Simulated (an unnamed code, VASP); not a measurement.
## Cd8H2S8O: VASP beside the unnamed code

Wanted: the spread between two codes on one cell, functional and k mesh.

Main program and level: unnamed code; plane waves, with VASP 6.6.1 beside it; single point at PBE and single point at RPBE.

The database entry behind the starting cell differs from later determinations by our own check (0.1 to 0.3 % short, probably kX units), so it need not match the best structure at ambient conditions.

## 1. The structure

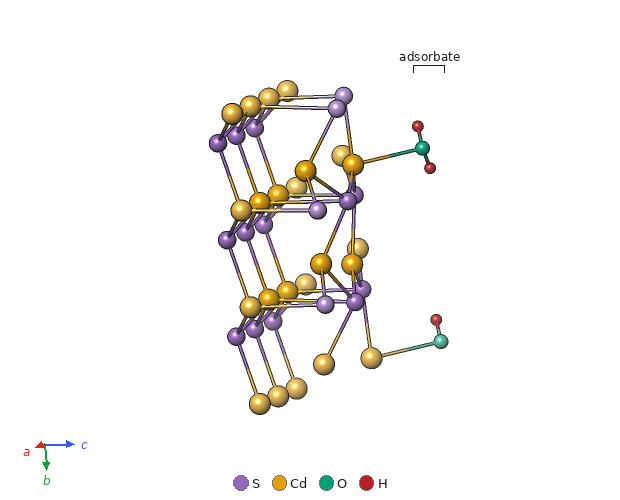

The cell as given, from the side, with the c axis across the page (sulfur purple, cadmium orange, oxygen teal, hydrogen red). Some periodic images of atoms are drawn too.

The cell holds 19 atoms: 8 S, 8 Cd, 1 O and 2 H. Cell: a = 8.231 Å, b = 8.231 Å, c = 23.104 Å, α = 90.0°, β = 90.0°, γ = 120.0°. It derives from CdS. H2O (tilted) over a hollow site of the (1 1 1) slab of CdS, cut from the database cell (so at first; earlier steps may have moved the atoms). Vacuum lies along c.

## 2. The unnamed code: single point, PBE

The unnamed code runs on its default PAW (the set named soft_2) files.

A single point gives forces, pressure and levels at one fixed geometry, so differences don't come from the geometry; what else differs is listed under the comparison.

Input file input.yaml:

```yaml
crystal:
  lattice:
    - [8.230722933, 0.0, 0.0]
    - [-4.1153614665, 7.1280151515, 0.0]
    - [0.0, 0.0, 23.1044232084]
  atoms:
    - { symbol: S, position: [0.5, 0.0, 0.35577603] }
    - { symbol: S, position: [0.5, 0.5, 0.35577603] }
    - { symbol: S, position: [0.0, 0.0, 0.35577603] }
    - { symbol: S, position: [0.0, 0.5, 0.35577603] }
    - { symbol: S, position: [0.6752758936, 0.8399704326, 0.5262785024] }
    - { symbol: S, position: [0.6588575474, 0.3191495283, 0.5288422887] }
    - { symbol: S, position: [0.1404854001, 0.817593475, 0.5070196882] }
    - { symbol: S, position: [0.1433786096, 0.3302849543, 0.5092532648] }
    - { symbol: Cd, position: [0.16666667, 0.83333333, 0.39213464] }
    - { symbol: Cd, position: [0.16666667, 0.33333333, 0.39213464] }
    - { symbol: Cd, position: [0.66666667, 0.83333333, 0.39213464] }
    - { symbol: Cd, position: [0.66666667, 0.33333333, 0.39213464] }
    - { symbol: Cd, position: [0.3383767717, 0.6725161577, 0.5070531144] }
    - { symbol: Cd, position: [0.3153919428, 0.1592710745, 0.521808748] }
    - { symbol: Cd, position: [0.7922232182, 0.6362060084, 0.4856992484] }
    - { symbol: Cd, position: [0.8039766719, 0.1544369073, 0.4761798816] }
    - { symbol: O, position: [0.1480256653, 0.0830644015, 0.622089321] }
    - { symbol: H, position: [0.1262381302, 0.1875940485, 0.6295988761] }
    - { symbol: H, position: [0.0247963161, 0.9803010183, 0.6106888322] }
hamiltonian:
  xc: pbe
  pseudopotentials: { kind: paw }
kpoints:
  mp_grid: { grid: [2, 2, 1] }
scf:
  occupations: { method: gaussian, width: 0.05 }
  n_extra_bands: 8
efield:
  axis: 3
  dipole_correction: true
  ramp_width: 0.04
output:
  forces: true
  eigenvalues: true
```

The run is started by

```
dft run input.yaml --threads 8 --pin off --max-ram 18432MiB --backend cpu --events-out ev --progress --plain --runs-dir out
```

Numbers of over 12 decimals in the logs are rounded to 6 here.

Output:

```text
scf.n_extra_bands = 8 over 108 filled bands (N_el = 216.0): the run solves 116 bands
Engine: dft, aarch64-unknown-linux-gnu
Pseudopotentials: kind: paw
Pseudopotential: S, paw, valence charge 6, recommended cutoff 420 eV (normal), S.paw
Pseudopotential: Cd, paw, valence charge 20, recommended cutoff 420 eV (normal), Cd.paw
Pseudopotential: O, paw, valence charge 6, recommended cutoff 420 eV (normal), O.paw
Pseudopotential: H, paw, valence charge 1, recommended cutoff 420 eV (normal), H.paw
Functional definition: PBE
  parameter kappa = 0.804
  parameter beta = 0.066725
  exchange = pbe_x(kappa = kappa, mu = beta*pi^2/3)
  correlation = pbe_c(beta = beta)
Crystal: 19 atoms, lattice volume = 1355.507 Å³
Basis set: ecut = 420 eV, 26507 PW (Γ), exchange–correlation on 120×120×320 points (8 copies of the dense FFT grid, shifted against one another)
Bands: 116, of which v1, the nominal top of the filled ones, is band 108 counted from 1 (107 counted from 0)
Symmetry: 1 space group operations
Space group: P1 (ITA 1), of the structure as read, at distance tolerance 1.1e-4 Å
k-points: 4
Non-local potential: S, projectors of the file, l = 0: 2, l = 1: 2, l = 2: 2
Non-local potential: Cd, projectors of the file, l = 0: 3, l = 1: 2, l = 2: 2, l = 3: 1
Non-local potential: O, projectors of the file, l = 0: 2, l = 1: 2, l = 2: 1
Non-local potential: H, projectors of the file, l = 0: 2, l = 1: 1
PAW form: soft (Blöchl's): semilocal exchange-correlation on the pseudo side does not see the compensation charge
PAW one-centre angular grid: S, 110 points (default); XC on 64 Gauss nodes
PAW one-centre angular grid: Cd, 590 points (default); XC on 64 Gauss nodes
PAW one-centre angular grid: O, 110 points (default); XC on 64 Gauss nodes
PAW one-centre angular grid: H, 110 points (default); XC on 64 Gauss nodes
Initial density: superposition of atomic densities (neutral atoms: chi_scale 0, normalization atom), corrected by the library's trained network
Initial wavefunctions: pseudopotential atomic-orbital guess
Functional: x = pbe(κ = 0.804, μ = 0.219515), c = pbe(β = 0.066725)
SCF iter   1: F=—  HF=-73857.801654 eV  |F-HF|=—  |Δ(HF+E_count)|=         —  Δρ=1.34e-3  dr2=1.55e-1  ethr=1.77e-3  p=0.438 e·Å  D=5.85e-2 V/Å  ΔV_dip=-1.35 eV  dr2_dipole=4.04e-2  V_vac-E_F(+/−)=4.46/5.81 eV  ⟨swp⟩=7.8  Hψ=2188  notcnv=0
efield: sawtooth ramp at fractional position 0.9727 (placed from the atoms, in the widest stretch of the axis that holds none; the zero of the levels goes with the place), width 0.0400; the density the first Hamiltonian is built on has a dipole p = 0.438 e·Å; the dipole correction subtracts the counter field D = 5.85e-2 V/Å, which shifts the + side's vacuum level by -1.35 eV against the − side's; the planar-averaged density in the ramp window peaks in size at 4.7e-6 e/Å³
preconditioner: auto → Resta (q_TF=auto, 2.009 Å⁻¹)  ε∞=2.7  [insulator: Δε(μ)=1.010 eV  Ē_g=9.475 eV  σ=0.050 eV  W_gap=1.00  n_scr=188 (ndim 8)  ℏωp=12.4 eV  f_vac=0.677  D(μ)=0.00/eV (n_scr^D=0)  ε∞_Penn≈2.7  vacuum switching on, ρ_ref=6.5e-3 e/Å³]
SCF iter   2: F=—  HF=-73857.799123 eV  |F-HF|=—  |Δ(HF+E_count)|=   2.53e-3  Δρ=1.21e-3  dr2=7.65e-2  ethr=7.18e-5  p=0.610 e·Å  D=8.15e-2 V/Å  ΔV_dip=-1.88 eV  dr2_dipole=1.13e-2  V_vac-E_F(+/−)=4.16/6.04 eV  ⟨swp⟩=3.0  Hψ=801  notcnv=0  defer=15
SCF iter   3: F=—  HF=-73857.788115 eV  |F-HF|=—  |Δ(HF+E_count)|=   1.10e-2  Δρ=3.92e-4  dr2=2.27e-3  ethr=3.54e-5  p=0.564 e·Å  D=7.52e-2 V/Å  ΔV_dip=-1.74 eV  dr2_dipole=1.51e-4  V_vac-E_F(+/−)=4.25/5.99 eV  ⟨swp⟩=2.0  Hψ=521  notcnv=0  defer=15
SCF iter   4: F=—  HF=-73857.789016 eV  |F-HF|=—  |Δ(HF+E_count)|=   9.01e-4  Δρ=1.50e-4  dr2=6.13e-4  ethr=1.05e-6  p=0.592 e·Å  D=7.90e-2 V/Å  ΔV_dip=-1.83 eV  dr2_dipole=7.08e-7  V_vac-E_F(+/−)=4.21/6.03 eV  ⟨swp⟩=2.2  Hψ=735  notcnv=0  defer=15
SCF iter   5: F=—  HF=-73857.789127 eV  |F-HF|=—  |Δ(HF+E_count)|=   1.11e-4  Δρ=5.35e-5  dr2=5.07e-5  ethr=2.84e-7  p=0.599 e·Å  D=7.99e-2 V/Å  ΔV_dip=-1.85 eV  dr2_dipole=1.27e-6  V_vac-E_F(+/−)=4.20/6.05 eV  ⟨swp⟩=2.0  Hψ=730  notcnv=0  defer=15
SCF iter   6: F=—  HF=-73857.789612 eV  |F-HF|=—  |Δ(HF+E_count)|=   4.85e-4  Δρ=1.83e-5  dr2=5.98e-6  ethr=2.35e-8  p=0.600 e·Å  D=8.01e-2 V/Å  ΔV_dip=-1.85 eV  dr2_dipole=4.97e-7  V_vac-E_F(+/−)=4.20/6.05 eV  ⟨swp⟩=2.0  Hψ=768  notcnv=0  defer=15
SCF iter   7: F=—  HF=-73857.789614 eV  |F-HF|=—  |Δ(HF+E_count)|=   1.62e-6  Δρ=6.38e-6  dr2=8.27e-7  ethr=2.77e-9  p=0.600 e·Å  D=8.01e-2 V/Å  ΔV_dip=-1.85 eV  dr2_dipole=4.49e-8  V_vac-E_F(+/−)=4.20/6.05 eV  ⟨swp⟩=3.0  Hψ=757  notcnv=0  defer=15
SCF iter   8: F=—  HF=-73857.789615 eV  |F-HF|=—  |Δ(HF+E_count)|=   5.12e-7  Δρ=2.72e-6  dr2=1.22e-7  ethr=3.83e-10  p=0.600 e·Å  D=8.01e-2 V/Å  ΔV_dip=-1.85 eV  dr2_dipole=2.42e-10  V_vac-E_F(+/−)=4.20/6.05 eV  ⟨swp⟩=3.0  Hψ=757  notcnv=0  defer=15
SCF iter   9: F=-73857.789615 eV  HF=-73857.789615 eV  |F-HF|=6.48e-9  |Δ(HF+E_count)|=   3.89e-8  Δρ=8.33e-7  dr2=1.14e-8  ethr=4.63e-11  p=0.600 e·Å  D=8.01e-2 V/Å  ΔV_dip=-1.85 eV  dr2_dipole=2.03e-11  V_vac-E_F(+/−)=4.20/6.05 eV  ⟨swp⟩=12.8  Hψ=1911  notcnv=0
SCF 1 converged in 9 iterations: F = -73857.789615 eV  dr2 = 1.14e-8
  greatest PAW one-centre occupation: 1.000 electrons in one spin orbital (limit 2), on the Cd atom at site 11 (counted from 0), in its partial waves of l = 0
SCF converged after 9 iterations
Free energy (F): -73857.789615 eV
Harris-Foulkes:  -73857.789615 eV  (|F-HF|=6.48e-9)
Internal energy: -73857.789615 eV  (E = F + TS)
E sigma→0 (E₀):  -73857.789615 eV
Fermi energy:    -1.178567 eV
Dipole field:    D = 0.080065 V/Å  (p = 0.599768 e·Å, saw-weighted, corrected)
Work function:   Φ+ = 4.1977 eV   Φ− = 6.0476 eV
Levels:          The Fermi level and band energies are counted from a zero that moves with the ramp; work functions are not
--- Per-component energies (eV) ---
  E_band       = -6016.774269
  E_kinetic    = 5088.524161
  E_local      = -189415.767054  (includes V_loc(G=0)·N_el)
  E_nonlocal   = 548.269732
  E_hartree    = 92362.771804
  E_xc         = -2277.591941
  E_vxc        = -2582.848232  (∫ρ·V_xc dr)
  E_paw        = -37628.168299  (= ΣΔE_a)
  E_vpaw       = -4397.742638  (= ΣTr[D̂ρ^β])
  E_aug_tail   = 0.000132  (compensation charges beyond the density's cutoff)
  E_efield     = 0.024010  (sawtooth field / dipole correction)
  E_vefield    = 17.242599  (∫n·V_field dr)
  E_ewald      = 57464.147842
  E_smearing   = -0.000000  (= −TS)
  E_closure    = -0.000000  (closes the sum)
  Σ components = -73857.789615   (vs F -73857.789615, Δ=0.00e0)
--- Forces (eV/Å), atoms counted from 1 ---
  atom   1  S      0.21572213     0.10444560     0.59103363
  atom   2  S      0.18819950     0.11721845     0.62606556
  atom   3  S     -0.19482841    -0.04125895     0.41298955
  atom   4  S     -0.16976747    -0.13861165     0.41913408
  atom   5  S     -0.03795578    -0.01128795     0.02959013
  atom   6  S     -0.02773914     0.01184732    -0.00506333
  atom   7  S      0.03428250    -0.08034169     0.08014395
  atom   8  S      0.00118407     0.04435373     0.05172277
  atom   9  Cd    -0.03668952     0.08508208    -0.45583371
  atom  10  Cd     0.13713768    -0.00795527    -0.49037672
  atom  11  Cd     0.06689483    -0.11608594    -0.84293922
  atom  12  Cd    -0.18875956     0.00957293    -0.82067014
  atom  13  Cd    -0.03879971     0.02776991     0.07409422
  atom  14  Cd     0.02035897     0.01589601     0.15185394
  atom  15  Cd    -0.00030317     0.01301970     0.05632937
  atom  16  Cd    -0.03400218    -0.01932197     0.08716997
  atom  17  O     -0.13378480     0.08115903     0.09492570
  atom  18  H      0.11583222    -0.19659911    -0.09647198
  atom  19  H      0.08302352     0.10110054     0.03632978
  max |Σ_I F_I| component: 2.76e-5 eV/Å
--- Band table (eV) ---
  k-point 0: bands = [... 104 lower, -2.3621, -2.3479, -1.6303, -1.6132, -0.7439, -0.0102, 0.3411, 0.7376, ... 4 higher]
  k-point 1: bands = [... 104 lower, -2.2867, -2.2488, -2.1441, -2.1149, 0.0117, 0.1569, 0.9590, 1.2495, ... 4 higher]
  k-point 2: bands = [... 104 lower, -2.3007, -2.2613, -2.2482, -2.0356, 0.0147, 0.4571, 0.7826, 1.2485, ... 4 higher]
  k-point 3: bands = [... 104 lower, -2.3023, -2.2275, -2.1478, -2.1161, 0.0175, 0.1529, 0.9879, 1.3241, ... 4 higher]
```

Elapsed: 12 s, on 8 threads of Arm Neoverse N1, shared host; peak memory 3.2 GiB; 92 s of CPU time.

The column dr2 measures how far the density is from self-consistency, as an energy; F and HF (Harris–Foulkes) agree once it is small.

(Part 1 of 3 ends here.)

[Lines on the potential files, build, host, timing and source positions are cut from VASP's logs without a mark.]

[Logs are printed without paths, hosts, clocks, repeated set-up lines and the standing remarks that a program may print on its own settings, such as how far it seeks lower states.]

[Hosts, paths, dates, database ids (printed as entryN), source tags and the programs' standing remarks are cut or masked in the printed files.]
